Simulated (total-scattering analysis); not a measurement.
# Pair distribution function of aqueous LiCl, 5.9 mol/kg

Aqueous LiCl, 5.9 mol/kg at 300 K, in a periodic box of 964 atoms; classical molecular dynamics, Joung-Cheatham ions (J. Phys. Chem. B 112, 9020 (2008)); SPC/E water (Berendsen, Grigera and Straatsma, J. Phys. Chem. 91, 6269 (1987)). The density is 1.09 g/cm³. All curves are averages over 12.5 ps.

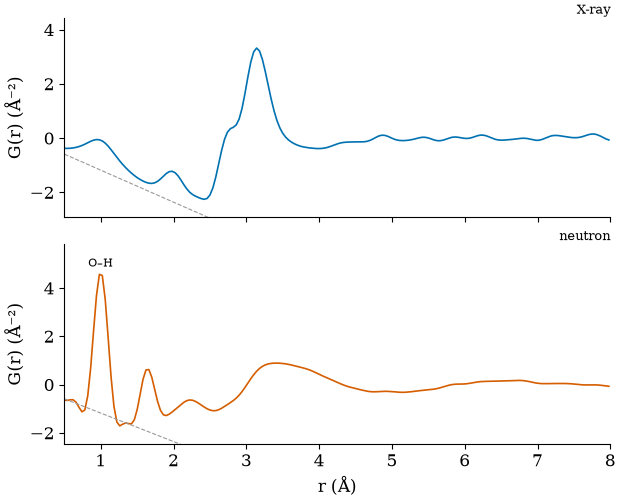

In the neutron curve the peak at 1.00 Å comes mainly from O–H pairs. X-rays bring out O–O (43 % of their weight at Q = 0, 8 % for neutrons), neutrons H–H (45 % against 3 %). Hydrogen is taken as deuterium. The dashed line is −4πρ₀r, with 0.0939 atoms per Å³, which an ideal G(r) follows below the shortest distance between atoms. The curves include the broadening of a measurement up to Q = 25 Å⁻¹ with a Lorch window.

Values given without a source come from calculations.

Cost of the run (LAMMPS, dynamics of 21800 steps in all, Li8H150Cl8O75, 964 atoms): 71 s of wall time on 1 thread of Arm Neoverse V2, shared host.
